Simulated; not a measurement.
**H₂Cl (doublet): the correlation ladder at distance H1–H2 along a hydrogen transfer = 1.016 Å, cc-pVDZ**

Aim: climb from Hartree-Fock through coupled cluster and multireference methods for H₂Cl (doublet) at one geometry and basis, and see what each rung misses.

Computed with an electronic-structure code, Gaussian basis. Level: cc-pVDZ, core rule «outside noble gas», up to 5 orbitals frozen.

Plan: UHF; CCSD(T) on ROHF; CCSD(T) on UHF; BCCD(T) on ROHF; CISD; CCSDT(Q) on ROHF; CCSDT(Q) on UHF; CCSDTQ on ROHF; CCSDTQ on UHF; CASSCF and MRCISD+Q, 3 electrons in 3 orbitals; CASSCF and NEVPT2, 3 electrons in 3 orbitals; CASSCF and MRCISD+Q, 9 electrons in 6 orbitals; CASSCF and NEVPT2, 9 electrons in 6 orbitals.

## Step 1: The system

The geometry derives from fragments relaxed apart (PBE0/def2-TZVP) and kept rigid, so it is no stationary point. A hydrogen atom is moved between rigid fragments.

3 atoms, charge 0, spin multiplicity 2.

Atoms are counted from 1 here; the program's logs count them from 0.

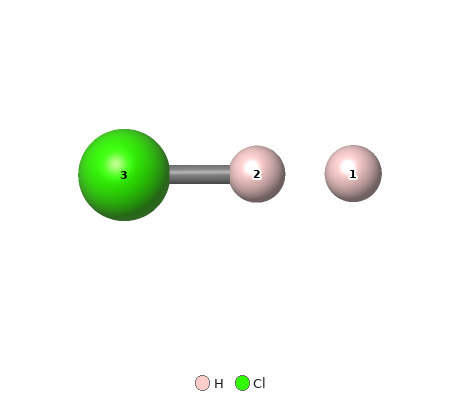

The geometry (hydrogen pink, chlorine green); atoms are numbered from 1 in the order of the file.

In the tables R marks a restricted open-shell determinant and U an unrestricted one; 'pair' is the active space of 3 electrons in 3 orbitals; 'valence' is the active space of 9 electrons in 6 orbitals; energies count from the table's Hartree-Fock row.

## Step 2: UHF

The input, in.yaml:

```yaml
crystal:
  periodic: [false, false, false]
  atoms:
    - {symbol: H, position_ang: [0.000000, 0.000000, -1.142333]}
    - {symbol: H, position_ang: [0.000000, 0.000000, -0.126333]}
    - {symbol: Cl, position_ang: [0.000000, 0.000000, 1.268667]}
basis:
  gaussian: {orbitals: cc-pVDZ}
magnetization: {spin_polarized: true, initial_magnetization: 1}
hamiltonian: {xc: hf}
output: {orbitals: {seedname: orbitals}}
```

Launch:

```
$ dft run in.yaml --threads 1 --pin off --events-out ev --progress --plain --max-ram 5632MiB --backend cpu
```

Standard output:

```text
Functional definition: HF
  name "HF"
  cite "Fock, Z. Phys. 61, 126 (1930) doi:10.1007/BF01340294"
  parent pbe
  exchange = exact_x
  correlation = 0
282 factors; integrals over basis functions are off by at most 1.3e-3 eV
mean field evaluation 1: about -12531.8754 eV, gradient 8.5e0 eV
mean field evaluation 2: about -12531.8877 eV, gradient 8.5e0 eV
mean field evaluation 4: about -12532.6317 eV, gradient 1.6e0 eV
mean field evaluation 8: about -12532.6727 eV, gradient 6.4e-4 eV
mean field -12532.67273162 eV, -460.5672279365 hartree, gradient 3.8e-5 eV, S^2 0.778728; 0 other end points of the search recorded, 0 dependent functions left out
reference -12532.67273162 eV, -460.5672279365 hartree; 10, 9 occupied and 18, 19 virtual orbitals, 282 factors
Total energy: -12532.67273162 eV, -460.5672279365 hartree
```

Run time: 0.15 s. Hardware: 1 thread of AMD EPYC 7R13, shared host.

From the report: ⟨S²⟩ of the determinant 0.779 (pure doublet: 0.75).

## Step 3: CCSD(T) on ROHF

in.yaml: that of step 2 with these lines changed.

```diff
@@ -8,4 +8,4 @@
   gaussian: {orbitals: cc-pVDZ}
-magnetization: {spin_polarized: true, initial_magnetization: 1}
-hamiltonian: {xc: hf}
-output: {orbitals: {seedname: orbitals}}
+magnetization: {spin_polarized: false, initial_magnetization: 1}
+correlation: {method: ccsd_t, electrons: outside_noble_gas}
+output: {forces: true}
```

The command is unchanged.

Standard output, shortened:

```text
Functional definition: HF
  name "HF"
  cite "Fock, Z. Phys. 61, 126 (1930) doi:10.1007/BF01340294"
  parent pbe
[...]
282 factors; integrals over basis functions are off by at most 1.3e-3 eV
[...]
mean field -12532.47830218 eV, -460.5600827861 hartree, gradient 2.3e-6 eV, S^2 0.750000; 3 other end points of the search recorded, 0 dependent functions left out
determinant -12532.47830218 eV, -460.5600827861 hartree, with singles and doubles -12537.37862982 eV, -460.7401665056 hartree
determinant -12529.98012338 eV, -460.4682764088 hartree, with singles and doubles -12534.82354616 eV, -460.6462689127 hartree
5 core orbitals not correlated: weight in the atoms' cores, before any rotation towards them, 1.000 or more for the frozen orbitals, at most 0.000 for the correlated occupied ones
reference -12532.47830218 eV, -460.5600827861 hartree; 5, 4 occupied and 18, 19 virtual orbitals, 282 factors
second order -4.27894871 eV of doubles, -0.08622186 eV of singles
cycle   1  -4.90031882 eV  change    8.8e-6 eV  update   2.8e-4
[...]
cycle   6  -4.90035863 eV  change   -7.4e-6 eV  update   2.5e-6
perturbative correction -0.08378836 eV, -0.0030791654 hartree
[...]
Total energy: -12537.46244917 eV, -460.7432468096 hartree
Atom 0 at     0.000000     0.000000    -1.142333 Å, force     0.000000    -0.000000    -0.306980 eV/Å
Atom 1 at     0.000000     0.000000    -0.126333 Å, force     0.000000    -0.000000    -0.111188 eV/Å
Atom 2 at     0.000000     0.000000     1.268667 Å, force    -0.000000    -0.000000     0.418168 eV/Å
Dipole moment:     0.000000     0.000000    -0.304817 e Å
```

Run time: 0.89 s. Hardware: 1 thread of AMD EPYC 7R13, shared host.

From the report: correlation -4.9841 eV; T1 0.027; largest double amplitude 0.06.

## Step 4: CCSD(T) on UHF

in.yaml: that of step 3 with these lines changed.

```diff
@@ -8,3 +8,3 @@
   gaussian: {orbitals: cc-pVDZ}
-magnetization: {spin_polarized: false, initial_magnetization: 1}
+magnetization: {spin_polarized: true, initial_magnetization: 1}
 correlation: {method: ccsd_t, electrons: outside_noble_gas}
```

Launched as before.

Standard output, shortened:

```text
Functional definition: HF
  name "HF"
  cite "Fock, Z. Phys. 61, 126 (1930) doi:10.1007/BF01340294"
  parent pbe
[...]
282 factors; integrals over basis functions are off by at most 1.3e-3 eV
[...]
mean field -12532.67273162 eV, -460.5672279365 hartree, gradient 3.0e-6 eV, S^2 0.778728; 1 other end points of the search recorded, 0 dependent functions left out
determinant -12532.67273162 eV, -460.5672279365 hartree, with singles and doubles -12537.38430106 eV, -460.7403749196 hartree
determinant -12530.09878858 eV, -460.4726372745 hartree, with singles and doubles -12534.82636713 eV, -460.6463725814 hartree
5 core orbitals not correlated: weight in the atoms' cores, before any rotation towards them, 1.000 or more for the frozen orbitals, at most 0.000 for the correlated occupied ones
reference -12532.67273162 eV, -460.5672279365 hartree; 5, 4 occupied and 18, 19 virtual orbitals, 282 factors
second order -4.16123883 eV of doubles, -0.00000000 eV of singles
cycle   1  -4.71185456 eV  change   -2.9e-4 eV  update   5.2e-4
[...]
cycle   7  -4.71207961 eV  change   -4.1e-7 eV  update   7.8e-7
perturbative correction -0.07823394 eV, -0.0028750443 hartree
[...]
Total energy: -12537.46304518 eV, -460.7432687126 hartree
Atom 0 at     0.000000     0.000000    -1.142333 Å, force    -0.000000     0.000000    -0.308987 eV/Å
Atom 1 at     0.000000     0.000000    -0.126333 Å, force    -0.000000    -0.000000    -0.109635 eV/Å
Atom 2 at     0.000000     0.000000     1.268667 Å, force    -0.000000    -0.000000     0.418623 eV/Å
Dipole moment:     0.000000     0.000000    -0.304810 e Å
```

Run time: 0.73 s. Hardware: 1 thread of AMD EPYC 7R13, shared host.

From the report: ⟨S²⟩ of the determinant 0.779 (pure doublet: 0.75); correlation -4.7903 eV; T1 0.013; largest double amplitude 0.06.

## Step 5: BCCD(T) on ROHF

in.yaml: that of step 4 with these lines changed.

```diff
@@ -8,4 +8,3 @@
   gaussian: {orbitals: cc-pVDZ}
-magnetization: {spin_polarized: true, initial_magnetization: 1}
-correlation: {method: ccsd_t, electrons: outside_noble_gas}
-output: {forces: true}
+magnetization: {spin_polarized: false, initial_magnetization: 1}
+correlation: {method: bccd_t, electrons: outside_noble_gas}
```

Same command.

Standard output, shortened:

```text
Functional definition: HF
  name "HF"
  cite "Fock, Z. Phys. 61, 126 (1930) doi:10.1007/BF01340294"
  parent pbe
[...]
282 factors; integrals over basis functions are off by at most 1.3e-3 eV
[...]
mean field -12532.47830218 eV, -460.5600827861 hartree, gradient 2.3e-6 eV, S^2 0.750000; 3 other end points of the search recorded, 0 dependent functions left out
determinant -12532.47830218 eV, -460.5600827861 hartree, with singles and doubles -12537.37862982 eV, -460.7401665056 hartree
determinant -12529.98012338 eV, -460.4682764088 hartree, with singles and doubles -12534.82354616 eV, -460.6462689127 hartree
5 core orbitals not correlated: weight in the atoms' cores, before any rotation towards them, 1.000 or more for the frozen orbitals, at most 0.000 for the correlated occupied ones
reference -12532.47830218 eV, -460.5600827861 hartree; 5, 4 occupied and 18, 19 virtual orbitals, 282 factors
second order -4.27894871 eV of doubles, -0.08622186 eV of singles
cycle   1  -4.90810574 eV  change   -7.8e-3 eV  update   7.1e-3
[...]
cycle   8  -4.90437873 eV  change   -6.0e-6 eV  update   7.2e-6
perturbative correction -0.08037137 eV, -0.0029535934 hartree
Total energy: -12537.46305228 eV, -460.7432689736 hartree
```

Wall time 0.86 s (1 thread of AMD EPYC 7R13, shared host).

From the report: correlation -4.9848 eV; largest double amplitude 0.06.

## Step 6: CISD

in.yaml: that of step 5 with these lines changed.

```diff
@@ -9,2 +9,2 @@
 magnetization: {spin_polarized: false, initial_magnetization: 1}
-correlation: {method: bccd_t, electrons: outside_noble_gas}
+correlation: {active_space: {ras: {orbitals: [4, 1, 18], electrons: 9, max_holes: 2, max_particles: 2}, fixed_orbitals: true}}
```

Launched as before.

Standard output:

```text
Functional definition: HF
  name "HF"
  cite "Fock, Z. Phys. 61, 126 (1930) doi:10.1007/BF01340294"
  parent pbe
  exchange = exact_x
  correlation = 0
282 factors; integrals over basis functions are off by at most 1.3e-3 eV
mean field evaluation 1: about -12531.8467 eV, gradient 9.9e0 eV
mean field evaluation 2: about -12531.8574 eV, gradient 9.9e0 eV
mean field evaluation 4: about -12532.4281 eV, gradient 1.5e0 eV
mean field evaluation 8: about -12532.4782 eV, gradient 7.7e-2 eV
mean field evaluation 16: about -12526.8980 eV, gradient 2.7e1 eV
mean field evaluation 32: about -12532.4619 eV, gradient 1.2e0 eV
mean field -12532.47830218 eV, -460.5600827861 hartree, gradient 2.3e-6 eV, S^2 0.750000; 3 other end points of the search recorded, 0 dependent functions left out
reference -12532.47830218 eV, -460.5600827861 hartree; 10, 9 occupied and 18, 19 virtual orbitals, 282 factors
state -12537.15113755 eV, -460.7318063187 hartree
Total energy: -12537.15113755 eV, -460.7318063187 hartree
```

Wall time 0.61 s (1 thread of AMD EPYC 7R13, shared host).

From the report: 3,800 determinants.

## Step 7: CCSDT(Q) on ROHF

in.yaml: that of step 6 with these lines changed.

```diff
@@ -9,2 +9,2 @@
 magnetization: {spin_polarized: false, initial_magnetization: 1}
-correlation: {active_space: {ras: {orbitals: [4, 1, 18], electrons: 9, max_holes: 2, max_particles: 2}, fixed_orbitals: true}}
+correlation: {method: ccsdt_q, electrons: outside_noble_gas}
```

Same command.

Standard output, shortened:

```text
Functional definition: HF
  name "HF"
  cite "Fock, Z. Phys. 61, 126 (1930) doi:10.1007/BF01340294"
  parent pbe
[...]
479 factors; integrals over basis functions are off by at most 2.4e-7 eV
[...]
mean field -12532.47831127 eV, -460.5600831202 hartree, gradient 1.4e-6 eV, S^2 0.750000; 3 other end points of the search recorded, 0 dependent functions left out
determinant -12532.47831127 eV, -460.5600831202 hartree, with singles and doubles -12537.37866375 eV, -460.7401677524 hartree
determinant -12529.98013526 eV, -460.4682768452 hartree, with singles and doubles -12534.82357470 eV, -460.6462699616 hartree
5 core orbitals not correlated: weight in the atoms' cores, before any rotation towards them, 1.000 or more for the frozen orbitals, at most 0.000 for the correlated occupied ones
reference -12532.47831127 eV, -460.5600831202 hartree; 5, 4 occupied and 18, 19 virtual orbitals, 479 factors
second order -4.27897684 eV of doubles, -0.08622207 eV of singles
cycle   1  -4.74202123 eV  change   -3.7e-1 eV  update   4.9e-2
[...]
cycle  13  -4.99421079 eV  change   -8.0e-7 eV  update   3.8e-7
perturbative correction -0.00808376 eV, -0.0002970729 hartree
Total energy: -12537.48060582 eV, -460.7439140544 hartree
```

Wall time 4.5 s (1 thread of AMD EPYC 7R13, shared host).

From the report: correlation -5.0023 eV; T1 0.028; largest double amplitude 0.07.

## Step 8: CCSDT(Q) on UHF

in.yaml: that of step 7 with these lines changed.

```diff
@@ -8,3 +8,3 @@
   gaussian: {orbitals: cc-pVDZ}
-magnetization: {spin_polarized: false, initial_magnetization: 1}
+magnetization: {spin_polarized: true, initial_magnetization: 1}
 correlation: {method: ccsdt_q, electrons: outside_noble_gas}
```

The command is unchanged.

Standard output, shortened:

```text
Functional definition: HF
  name "HF"
  cite "Fock, Z. Phys. 61, 126 (1930) doi:10.1007/BF01340294"
  parent pbe
[...]
479 factors; integrals over basis functions are off by at most 2.4e-7 eV
[...]
mean field -12532.67274122 eV, -460.5672282891 hartree, gradient 2.3e-6 eV, S^2 0.778728; 1 other end points of the search recorded, 0 dependent functions left out
determinant -12532.67274122 eV, -460.5672282891 hartree, with singles and doubles -12537.38433485 eV, -460.7403761614 hartree
determinant -12530.09880067 eV, -460.4726377186 hartree, with singles and doubles -12534.82639605 eV, -460.6463736445 hartree
5 core orbitals not correlated: weight in the atoms' cores, before any rotation towards them, 1.000 or more for the frozen orbitals, at most 0.000 for the correlated occupied ones
reference -12532.67274122 eV, -460.5672282891 hartree; 5, 4 occupied and 18, 19 virtual orbitals, 479 factors
second order -4.16126578 eV of doubles, -0.00000000 eV of singles
cycle   1  -4.55718818 eV  change   -4.0e-1 eV  update   4.7e-2
[...]
cycle  14  -4.80026962 eV  change   -1.7e-7 eV  update   1.8e-7
perturbative correction -0.00763903 eV, -0.0002807290 hartree
Total energy: -12537.48064986 eV, -460.7439156728 hartree
```

Wall time 3.6 s (1 thread of AMD EPYC 7R13, shared host).

From the report: ⟨S²⟩ of the determinant 0.779 (pure doublet: 0.75); correlation -4.8079 eV; T1 0.013; largest double amplitude 0.07.

## Step 9: CCSDTQ on ROHF

in.yaml: that of step 8 with these lines changed.

```diff
@@ -8,3 +8,3 @@
   gaussian: {orbitals: cc-pVDZ}
-magnetization: {spin_polarized: true, initial_magnetization: 1}
-correlation: {method: ccsdt_q, electrons: outside_noble_gas}
+magnetization: {spin_polarized: false, initial_magnetization: 1}
+correlation: {method: ccsdtq, electrons: outside_noble_gas}
```

Launch:

```
$ dft run in.yaml --threads 2 --pin off --events-out ev --progress --plain --max-ram 16896MiB --backend cuda --devices 0, --max-vram 18GiB
```

Standard output, shortened:

```text
Functional definition: HF
  name "HF"
  cite "Fock, Z. Phys. 61, 126 (1930) doi:10.1007/BF01340294"
  parent pbe
[...]
479 factors; integrals over basis functions are off by at most 2.4e-7 eV
[...]
mean field -12532.47831127 eV, -460.5600831202 hartree, gradient 1.4e-6 eV, S^2 0.750000; 3 other end points of the search recorded, 0 dependent functions left out
determinant -12532.47831127 eV, -460.5600831202 hartree, with singles and doubles -12537.37866336 eV, -460.7401677379 hartree
determinant -12529.98013526 eV, -460.4682768452 hartree, with singles and doubles -12534.82357435 eV, -460.6462699489 hartree
5 core orbitals not correlated: weight in the atoms' cores, before any rotation towards them, 1.000 or more for the frozen orbitals, at most 0.000 for the correlated occupied ones
reference -12532.47831127 eV, -460.5600831202 hartree; 5, 4 occupied and 18, 19 virtual orbitals, 479 factors
second order -4.27897684 eV of doubles, -0.08622207 eV of singles
cycle   1  -4.74202269 eV  change   -3.7e-1 eV  update   4.9e-2
[...]
cycle  14  -5.00262335 eV  change   -6.7e-8 eV  update   3.6e-7
Total energy: -12537.48093462 eV, -460.7439261373 hartree
```

It took 19 s on 1 × H100 (card shared with other runs) with 2 threads of AMD EPYC 7R13, shared host; peak host memory 0.86 GiB.

From the report: correlation -5.0026 eV; T1 0.028; largest double amplitude 0.07.

## Step 10: CCSDTQ on UHF

in.yaml: that of step 9 with these lines changed.

```diff
@@ -8,3 +8,3 @@
   gaussian: {orbitals: cc-pVDZ}
-magnetization: {spin_polarized: false, initial_magnetization: 1}
+magnetization: {spin_polarized: true, initial_magnetization: 1}
 correlation: {method: ccsdtq, electrons: outside_noble_gas}
```

The command is unchanged.

Standard output, shortened:

```text
Functional definition: HF
  name "HF"
  cite "Fock, Z. Phys. 61, 126 (1930) doi:10.1007/BF01340294"
  parent pbe
[...]
479 factors; integrals over basis functions are off by at most 2.4e-7 eV
[...]
mean field -12532.67274122 eV, -460.5672282891 hartree, gradient 2.3e-6 eV, S^2 0.778728; 1 other end points of the search recorded, 0 dependent functions left out
determinant -12532.67274122 eV, -460.5672282891 hartree, with singles and doubles -12537.38433465 eV, -460.7403761540 hartree
determinant -12530.09880067 eV, -460.4726377186 hartree, with singles and doubles -12534.82639559 eV, -460.6463736275 hartree
5 core orbitals not correlated: weight in the atoms' cores, before any rotation towards them, 1.000 or more for the frozen orbitals, at most 0.000 for the correlated occupied ones
reference -12532.67274122 eV, -460.5672282891 hartree; 5, 4 occupied and 18, 19 virtual orbitals, 479 factors
second order -4.16126578 eV of doubles, -0.00000000 eV of singles
cycle   1  -4.55718958 eV  change   -4.0e-1 eV  update   4.7e-2
[...]
cycle  14  -4.80830212 eV  change   -2.9e-7 eV  update   4.7e-7
Total energy: -12537.48104334 eV, -460.7439301327 hartree
```

Run time: 13 s. Hardware: 1 × H100 (card shared with other runs) with 2 threads of AMD EPYC 7R13, shared host; peak host memory 0.86 GiB.

From the report: ⟨S²⟩ of the determinant 0.779 (pure doublet: 0.75); correlation -4.8083 eV; T1 0.013; largest double amplitude 0.07.

## Step 11: CASSCF and MRCISD+Q, 3 electrons in 3 orbitals

in.yaml: that of step 10 with these lines changed.

```diff
@@ -8,3 +8,3 @@
   gaussian: {orbitals: cc-pVDZ}
-magnetization: {spin_polarized: true, initial_magnetization: 1}
-correlation: {method: ccsdtq, electrons: outside_noble_gas}
+magnetization: {spin_polarized: false, initial_magnetization: 1}
+correlation: {method: fic_mrcisd_q, electrons: outside_noble_gas, active_space: {window: {electrons: 3, orbitals: 3}}}
```

Launch:

```
$ dft run in.yaml --threads 1 --pin off --events-out ev --progress --plain --max-ram 5632MiB --backend cpu
```

Standard output, shortened:

```text
Functional definition: HF
  name "HF"
  cite "Fock, Z. Phys. 61, 126 (1930) doi:10.1007/BF01340294"
  parent pbe
[...]
282 factors; integrals over basis functions are off by at most 1.3e-3 eV
[...]
mean field -12532.47830218 eV, -460.5600827861 hartree, gradient 2.3e-6 eV, S^2 0.750000; 3 other end points of the search recorded, 0 dependent functions left out
reference -12532.47830218 eV, -460.5600827861 hartree; 10, 9 occupied and 18, 19 virtual orbitals, 282 factors
state -12533.11279913 eV, -460.5834001192 hartree
contracted CI cycle   1: correlation 0.00000000 eV, 0.0000000000 hartree, residual 1.75e1 eV
contracted CI cycle   2: correlation -4.03688567 eV, -0.1483528120 hartree, residual 2.31e0 eV
contracted CI cycle   3: correlation -4.11549363 eV, -0.1512416013 hartree, residual 5.37e-1 eV
contracted CI cycle   4: correlation -4.11991239 eV, -0.1514039879 hartree, residual 1.35e-1 eV
contracted CI cycle   5: correlation -4.12020678 eV, -0.1514148063 hartree, residual 4.84e-2 eV
contracted CI cycle   6: correlation -4.12024597 eV, -0.1514162464 hartree, residual 1.77e-2 eV
contracted CI cycle   7: correlation -4.12025052 eV, -0.1514164138 hartree, residual 5.18e-3 eV
contracted CI cycle   8: correlation -4.12025093 eV, -0.1514164290 hartree, residual 1.36e-3 eV
state -12533.11279913 eV, -460.5834001192 hartree; corrected -12537.47550366 eV, -460.7437265533 hartree
Total energy: -12537.47550366 eV, -460.7437265533 hartree
```

It took 0.51 s on 1 thread of AMD EPYC 7R13, shared host.

From the report: 9 determinants; active occupations 1.97, 1.00, 0.03.

## Step 12: CASSCF and NEVPT2, 3 electrons in 3 orbitals

in.yaml: that of step 11 with these lines changed.

```diff
@@ -9,2 +9,2 @@
 magnetization: {spin_polarized: false, initial_magnetization: 1}
-correlation: {method: fic_mrcisd_q, electrons: outside_noble_gas, active_space: {window: {electrons: 3, orbitals: 3}}}
+correlation: {method: sc_nevpt2, electrons: outside_noble_gas, active_space: {window: {electrons: 3, orbitals: 3}}}
```

Launched as before.

Standard output:

```text
Functional definition: HF
  name "HF"
  cite "Fock, Z. Phys. 61, 126 (1930) doi:10.1007/BF01340294"
  parent pbe
  exchange = exact_x
  correlation = 0
282 factors; integrals over basis functions are off by at most 1.3e-3 eV
mean field evaluation 1: about -12531.8467 eV, gradient 9.9e0 eV
mean field evaluation 2: about -12531.8574 eV, gradient 9.9e0 eV
mean field evaluation 4: about -12532.4281 eV, gradient 1.5e0 eV
mean field evaluation 8: about -12532.4782 eV, gradient 7.7e-2 eV
mean field evaluation 16: about -12526.8980 eV, gradient 2.7e1 eV
mean field evaluation 32: about -12532.4619 eV, gradient 1.2e0 eV
mean field -12532.47830218 eV, -460.5600827861 hartree, gradient 2.3e-6 eV, S^2 0.750000; 3 other end points of the search recorded, 0 dependent functions left out
reference -12532.47830218 eV, -460.5600827861 hartree; 10, 9 occupied and 18, 19 virtual orbitals, 282 factors
state -12533.11279913 eV, -460.5834001192 hartree
state -12533.11279913 eV, -460.5834001192 hartree; corrected -12536.93066672 eV, -460.7237041650 hartree
Total energy: -12536.93066672 eV, -460.7237041650 hartree
```

It took 0.4 s on 1 thread of AMD EPYC 7R13, shared host.

From the report: 9 determinants; active occupations 1.97, 1.00, 0.03.

(Part 1 of 2 ends here.)
